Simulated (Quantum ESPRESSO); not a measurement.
# Phonon transport in KBr (Fm-3m) with pw.x and phono3py

How well does the lattice of KBr conduct heat, and how do the transport settings change the answer?

Measurements to reproduce:
- thermal conductivity 3.4 W/m/K near room temperature (given in “Combining the AFLOW GIBBS and Elastic Libraries to efficiently and robustly screen thermo-mechanical properties of solids”, 2017, arXiv:1611.05714)
- thermal conductivity 3.4 W/m/K near room temperature (given in “Predicting the lattice thermal conductivity of solids by solving the Boltzmann transport equation: AFLOW - AAPL an automated, accurate and efficient framework”, 2017, arXiv:1611.05481)

Calculated with Quantum ESPRESSO 7.5; DFT PBE, scalar-relativistic, plane waves, GBRV ultrasoft pseudopotentials.

### Step 1. Starting point

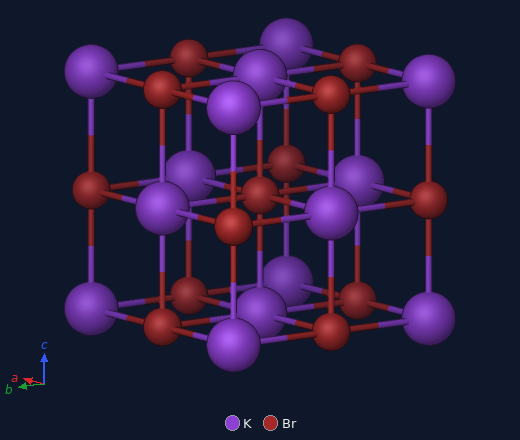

Start, viewed from a free direction; potassium purple, bromine red. This picture shows the conventional cell, with its axes. Some periodic images of atoms are drawn too.

### Step 2. Probe on a coarse mesh

A cheap single point shows whether the cell is a metal or an insulator and how far it is from rest; that sets the k-mesh and the occupations of what follows.

probe.in

```
&CONTROL
  calculation = 'scf'
  prefix      = 'x'
  outdir      = './tmp'
  pseudo_dir  = './pseudo'
  tprnfor     = .true.
  tstress     = .true.
  verbosity   = 'high'
/
&SYSTEM
  ibrav       = 0
  nat         = 2
  ntyp        = 2
  ecutwfc     = 40.0
  ecutrho     = 240.0
  occupations = 'smearing'
  smearing    = 'gaussian'
  degauss     = 0.01
/
&ELECTRONS
  conv_thr         = 1.0d-07
  mixing_beta      = 0.7
  electron_maxstep = 100
/
ATOMIC_SPECIES
 K      39.0983  K.upf
 Br     79.9040  Br.upf
CELL_PARAMETERS angstrom
     0.000000000    3.300000000    3.300000000
     3.300000000    0.000000000    3.300000000
     3.300000000    3.300000000    0.000000000
ATOMIC_POSITIONS crystal
 K      0.000000000   0.000000000   0.000000000
 Br     0.500000000   0.500000000   0.500000000
K_POINTS automatic
 6 6 6 0 0 0
```

Started as:

```bash
OMP_NUM_THREADS=1 mpirun -n 8 pw.x -nk 8 -in probe.in > probe.out
```

What it wrote:

```text
Program PWSCF v.7.5

     This program is part of the open-source Quantum ESPRESSO suite
     for quantum simulation of materials; please cite
         "P. Giannozzi et al., J. Phys.:Condens. Matter 21 395502 (2009);
         "P. Giannozzi et al., J. Phys.:Condens. Matter 29 465901 (2017);
         "P. Giannozzi et al., J. Chem. Phys. 152 154105 (2020);
     in publications or presentations arising from this work. More details at

     Message from routine setup:
     using ibrav=0 with symmetry is DISCOURAGED, use correct ibrav instead

     G-vector sticks info
     --------------------
     sticks:   dense  smooth     PW     G-vecs:    dense   smooth      PW
     Sum        1285     847    253                30467    16529    2733

     Using Slab Decomposition

     bravais-lattice index     =            0
     lattice parameter (alat)  =       8.8192  a.u.
     unit-cell volume          =     485.0298 (a.u.)^3
     number of atoms/cell      =            2
     number of atomic types    =            2
     number of electrons       =        16.00
     number of Kohn-Sham states=           12
     kinetic-energy cutoff     =      40.0000  Ry
     charge density cutoff     =     240.0000  Ry
     scf convergence threshold =      1.0E-07
     mixing beta               =       0.7000
     number of iterations used =            8  plain     mixing
     Exchange-correlation=  SLA  PW   PBX  PBC
                           (   1   4   3   4   0   0   0)

     celldm(1)=   8.819172  celldm(2)=   0.000000  celldm(3)=   0.000000
     celldm(4)=   0.000000  celldm(5)=   0.000000  celldm(6)=   0.000000

     crystal axes: (cart. coord. in units of alat)
               a(1) = (   0.000000   0.707107   0.707107 )
               a(2) = (   0.707107   0.000000   0.707107 )
               a(3) = (   0.707107   0.707107   0.000000 )

     reciprocal axes: (cart. coord. in units 2 pi/alat)
               b(1) = ( -0.707107  0.707107  0.707107 )
               b(2) = (  0.707107 -0.707107  0.707107 )
               b(3) = (  0.707107  0.707107 -0.707107 )

     PseudoPot. # 1 for K  read from file:
     ./pseudo/K.upf
     Pseudo is Ultrasoft + core correction, Zval =  9.0
     Using radial grid of  841 points,  6 beta functions with:
                l(1) =   0
                l(2) =   0
                l(3) =   1
                l(4) =   1
                l(5) =   2
                l(6) =   2
     Q(r) pseudized with  6 coefficients,  rinner =    1.500   1.500   1.500
                                                       1.500   1.500

     PseudoPot. # 2 for Br read from file:
     ./pseudo/Br.upf
     Pseudo is Ultrasoft + core correction, Zval =  7.0
     Using radial grid of  879 points,  6 beta functions with:
                l(1) =   0
                l(2) =   0
                l(3) =   1
                l(4) =   1
                l(5) =   2
                l(6) =   2
     Q(r) pseudized with  8 coefficients,  rinner =    1.100   1.100   1.100
                                                       1.100   1.100

     atomic species   valence    mass     pseudopotential
     K                 9.00    39.09830     K ( 1.00)
     Br                7.00    79.90400     Br( 1.00)

     48 Sym. Ops., with inversion, found

                                    s                        frac. trans.

      isym =  1     identity

 cryst.   s( 1) = (     1          0          0      )
                  (     0          1          0      )
                  (     0          0          1      )

 cart.    s( 1) = (  1.0000000 -0.0000000  0.0000000 )
                  ( -0.0000000  1.0000000  0.0000000 )
                  ( -0.0000000  0.0000000  1.0000000 )

      isym =  2     180 deg rotation - cart. axis [0,0,1]

 cryst.   s( 2) = (     0          1         -1      )
                  (     1          0         -1      )
                  (     0          0         -1      )

 cart.    s( 2) = ( -1.0000000  0.0000000  0.0000000 )
                  (  0.0000000 -1.0000000  0.0000000 )
                  (  0.0000000 -0.0000000  1.0000000 )

      isym =  3     180 deg rotation - cart. axis [0,1,0]

 cryst.   s( 3) = (     0         -1          1      )
                  (     0         -1          0      )
                  (     1         -1          0      )

 cart.    s( 3) = ( -1.0000000 -0.0000000 -0.0000000 )
                  (  0.0000000  1.0000000 -0.0000000 )
                  (  0.0000000  0.0000000 -1.0000000 )

      isym =  4     180 deg rotation - cart. axis [1,0,0]

 cryst.   s( 4) = (    -1          0          0      )
                  (    -1          0          1      )
                  (    -1          1          0      )

 cart.    s( 4) = (  1.0000000  0.0000000 -0.0000000 )
                  ( -0.0000000 -1.0000000 -0.0000000 )
                  ( -0.0000000 -0.0000000 -1.0000000 )

      isym =  5     180 deg rotation - cart. axis [1,1,0]

 cryst.   s( 5) = (    -1          0          1      )
[...]
cart.    s( 5) = ( -0.0000000  1.0000000 -0.0000000 )
[...]
isym =  6     180 deg rotation - cart. axis [1,-1,0]

 cryst.   s( 6) = (     0         -1          0      )
[...]
cart.    s( 6) = (  0.0000000 -1.0000000 -0.0000000 )
[...]
isym =  7      90 deg rotation - cart. axis [0,0,-1]

 cryst.   s( 7) = (     0          1          0      )
[...]
cart.    s( 7) = (  0.0000000  1.0000000  0.0000000 )
[...]
isym =  8      90 deg rotation - cart. axis [0,0,1]

 cryst.   s( 8) = (     1          0         -1      )
[...]
cart.    s( 8) = ( -0.0000000 -1.0000000  0.0000000 )
[...]
isym =  9     180 deg rotation - cart. axis [1,0,1]

 cryst.   s( 9) = (    -1          1          0      )
[...]
cart.    s( 9) = (  0.0000000  0.0000000  1.0000000 )
[...]
isym = 10     180 deg rotation - cart. axis [-1,0,1]

 cryst.   s(10) = (     0          0         -1      )
[...]
cart.    s(10) = ( -0.0000000  0.0000000 -1.0000000 )
[...]
isym = 11      90 deg rotation - cart. axis [0,1,0]

 cryst.   s(11) = (     0          0          1      )
[...]
cart.    s(11) = ( -0.0000000 -0.0000000  1.0000000 )
[...]
isym = 12      90 deg rotation - cart. axis [0,-1,0]

 cryst.   s(12) = (     1         -1          0      )
[...]
7.6862   9.3369  11.1699  11.1708

     occupation numbers
     1.0000   1.0000   1.0000   1.0000   1.0000   1.0000   1.0000   1.0000
     0.0000   0.0000   0.0000   0.0000

          k = 0.2357 0.0000-0.0000 (  2061 PWs)   bands (ev):

   -26.6889 -11.2416 -10.1688 -10.1688 -10.0854   0.6439   1.0107   1.0107
     6.3278   8.0843   9.3888   9.3891

     occupation numbers
     1.0000   1.0000   1.0000   1.0000   1.0000   1.0000   1.0000   1.0000
     0.0000   0.0000   0.0000   0.0000

          k = 0.3536 0.1179-0.1179 (  2059 PWs)   bands (ev):

   -26.6866 -11.2784 -10.1746 -10.1730 -10.0315   0.3018   0.8421   0.8913
     7.2701   7.9891  10.0810  10.1195

     occupation numbers
     1.0000   1.0000   1.0000   1.0000   1.0000   1.0000   1.0000   1.0000
     0.0000   0.0000   0.0000   0.0000

          k =-0.2357-0.4714 0.4714 (  2070 PWs)   bands (ev):

   -26.6848 -11.3160 -10.1824 -10.1734  -9.9755   0.0744   0.6820   0.7759
     7.8691   8.9094  10.3674  10.6626

     occupation numbers
     1.0000   1.0000   1.0000   1.0000   1.0000   1.0000   1.0000   1.0000
     0.0000   0.0000   0.0000   0.0000

          k =-0.1179-0.3536 0.3536 (  2071 PWs)   bands (ev):

   -26.6852 -11.3200 -10.1891 -10.1657  -9.9684   0.1093   0.7195   0.7731
     7.8581   8.8259  10.1374  10.1644

     occupation numbers
     1.0000   1.0000   1.0000   1.0000   1.0000   1.0000   1.0000   1.0000
     0.0000   0.0000   0.0000   0.0000

          k = 0.0000-0.2357 0.2357 (  2071 PWs)   bands (ev):

[...]
occupation numbers
[...]
k = 0.4714 0.0000-0.0000 (  2064 PWs)   bands (ev):

[...]
occupation numbers
[...]
k =-0.1179-0.5893 0.5893 (  2074 PWs)   bands (ev):

[...]
occupation numbers
[...]
k =-0.0000-0.4714 0.4714 (  2079 PWs)   bands (ev):

[...]
occupation numbers
[...]
k =-0.7071 0.0000 0.0000 (  2068 PWs)   bands (ev):

   -26.6835 -11.0982 -10.2506 -10.1958 -10.1958   0.2850   0.8122   0.8122
     6.9678   8.2978  10.4677  10.6029

     occupation numbers
     1.0000   1.0000   1.0000   1.0000   1.0000   1.0000   1.0000   1.0000
     0.0000   0.0000   0.0000   0.0000

          k =-0.2357-0.4714 0.7071 (  2071 PWs)   bands (ev):

   -26.6848 -11.2576 -10.1993 -10.1811 -10.0365   0.2331   0.7231   0.7536
     7.9433   8.1628   9.9681  10.8742

     occupation numbers
     1.0000   1.0000   1.0000   1.0000   1.0000   1.0000   1.0000   1.0000
     0.0000   0.0000   0.0000   0.0000

          k =-0.1179-0.3536 0.5893 (  2072 PWs)   bands (ev):

   -26.6839 -11.2456 -10.2089 -10.1956 -10.0326   0.2712   0.5698   0.7011
     8.3077   8.6894   9.6529  10.2592

     occupation numbers
     1.0000   1.0000   1.0000   1.0000   1.0000   1.0000   1.0000   1.0000
     0.0000   0.0000   0.0000   0.0000

          k =-0.7071 0.2357 0.0000 (  2090 PWs)   bands (ev):

   -26.6835 -11.1728 -10.2374 -10.2096 -10.0951   0.3905   0.6212   0.6494
     7.6981   9.0219   9.3953  10.3384

     occupation numbers
     1.0000   1.0000   1.0000   1.0000   1.0000   1.0000   1.0000   1.0000
     0.0000   0.0000   0.0000   0.0000

     the Fermi energy is     2.3857 ev

!    total energy              =    -104.09470393 Ry
     estimated scf accuracy    <       0.00000003 Ry
     smearing contrib. (-TS)   =      -0.00000000 Ry
     internal energy E=F+TS    =    -104.09470393 Ry

     The total energy is F=E-TS. E is the sum of the following terms:
     one-electron contribution =     -29.45892754 Ry
     hartree contribution      =      19.44825588 Ry
     xc contribution           =     -35.28615709 Ry
     ewald contribution        =     -58.79787518 Ry

     convergence has been achieved in   7 iterations

     Forces acting on atoms (cartesian axes, Ry/au):

     atom    1 type  1   force =    -0.00000000    0.00000000    0.00000000
     atom    2 type  2   force =    -0.00000000   -0.00000000    0.00000000
     The non-local contrib.  to forces
     atom    1 type  1   force =     0.00000000    0.00000000   -0.00000000
     atom    2 type  2   force =     0.00000000   -0.00000000   -0.00000000
     The ionic contribution  to forces
     atom    1 type  1   force =     0.00000000    0.00000000    0.00000000
     atom    2 type  2   force =     0.00000000   -0.00000000    0.00000000
     The local contribution  to forces
     atom    1 type  1   force =     0.00000000    0.00000000    0.00000000
     atom    2 type  2   force =    -0.00000000   -0.00000000   -0.00000000
     The core correction contribution to forces
     atom    1 type  1   force =    -0.00000000   -0.00000000    0.00000000
     atom    2 type  2   force =    -0.00000000    0.00000000   -0.00000000
     The Hubbard contrib.    to forces
     atom    1 type  1   force =     0.00000000    0.00000000    0.00000000
     atom    2 type  2   force =     0.00000000    0.00000000    0.00000000
     The SCF correction term to forces
     atom    1 type  1   force =    -0.00000000    0.00000000    0.00000000
     atom    2 type  2   force =     0.00000000    0.00000000    0.00000000

     Total force =     0.000000     Total SCF correction =     0.000000

     Computing stress (Cartesian axis) and pressure

          total   stress  (Ry/bohr**3)                   (kbar)     P=        1.48
   0.00001009  -0.00000000  -0.00000000            1.48       -0.00       -0.00
  -0.00000000   0.00001009  -0.00000000           -0.00        1.48       -0.00
  -0.00000000  -0.00000000   0.00001009           -0.00       -0.00        1.48

     kinetic stress (kbar)   5524.77      0.00      0.00
                                0.00   5524.77      0.00
                                0.00      0.00   5524.77

     local   stress (kbar)   -880.77     -0.00      0.00
                               -0.00   -880.77      0.00
                                0.00      0.00   -880.77

     nonloc. stress (kbar)    979.72      0.00      0.00
                                0.00    979.72      0.00
                                0.00      0.00    979.72

     hartree stress (kbar)   1966.16      0.00      0.00
                                0.00   1966.16     -0.00
                                0.00     -0.00   1966.16

     exc-cor stress (kbar)   4714.56     -0.00      0.00
                               -0.00   4714.56      0.00
                                0.00      0.00   4714.56

     corecor stress (kbar)  -6358.67     -0.00     -0.00
                               -0.00  -6358.67     -0.00
                               -0.00     -0.00  -6358.67

     ewald   stress (kbar)  -5944.28      0.00      0.00
                                0.00  -5944.28      0.00
                                0.00      0.00  -5944.28

     hubbard stress (kbar)      0.00      0.00      0.00
                                0.00      0.00      0.00
                                0.00      0.00      0.00

     DFT-D   stress (kbar)      0.00      0.00      0.00
[...]
XDM     stress (kbar)      0.00      0.00      0.00
[...]
dft-nl  stress (kbar)      0.00      0.00      0.00
                                0.00      0.00      0.00
                                0.00      0.00      0.00

     TS-vdW  stress (kbar)      0.00      0.00      0.00
                                0.00      0.00      0.00
                                0.00      0.00      0.00

     MDB     stress (kbar)      0.00      0.00      0.00
                                0.00      0.00      0.00
                                0.00      0.00      0.00

     3D-RISM stress (kbar)      0.00      0.00      0.00
                                0.00      0.00      0.00
                                0.00      0.00      0.00

     Writing all to output data dir ./tmp/x.save/ :
     XML data file, charge density, pseudopotentials, collected wavefunctions

   JOB DONE.
```

Run time: 3 s. Hardware: 8 MPI ranks of Arm Neoverse V2, shared host; 23 s of CPU time.

This step gave:

```yaml
volume_per_atom: 35.94 Å³
pressure: 0.148 GPa
gap_on_the_k_mesh: 4.434 eV
```

The start is under 0.15 GPa at this level and looks like an insulator or semiconductor on this mesh.

(Continued in part 2 of 5.)

[Logs are printed without paths, hosts, clocks, repeated set-up lines and the standing remarks that a program may print on its own settings, such as how far it seeks lower states.]

[Hosts, paths, dates, database ids (printed as entryN), source tags and the programs' standing remarks are cut or masked in the printed files.]

[A step with changed settings may run another functional than the one named; its input shows which.]

[Of the runs on displaced cells, only some may be shown.]
